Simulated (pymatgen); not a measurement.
# Simulated neutron powder pattern of HoPO₄

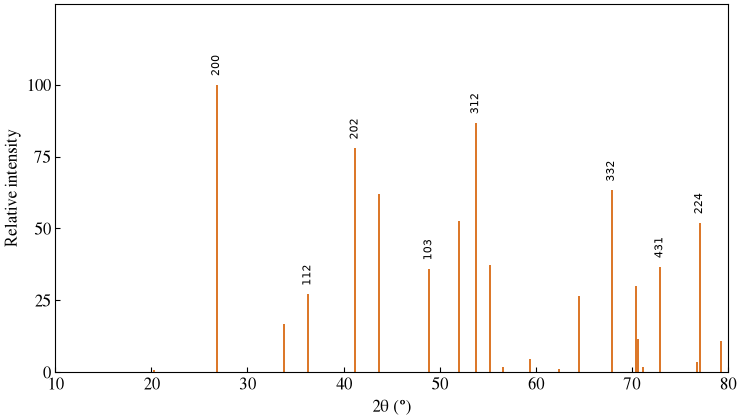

Xenotime (HoPO₄) in the tetragonal space group I4₁/amd, a = 6.877 Å and c = 6.018 Å. This is a computed pattern, not a measured one: kinematic neutron intensities for neutrons of 1.594 Å from 10° to 80°, with the atoms at rest, nuclear scattering alone. Lines under 0.5 % of the strongest are left out.

The highest line, (200), stands at 2θ = 26.80° (d = 3.439 Å). The next strongest, (312) at 53.77°, reaches 87 % of it. The first line, (101) at 20.27°, comes from the widest-spaced planes that reflect noticeably, 4.529 Å apart. No line with an odd h + k + l appears, since the cell is body-centred.

The run (pymatgen, neutron powder pattern, HoPO4) took 2.5 s on 1 thread of Intel Xeon 6975P-C (Granite Rapids), shared host.
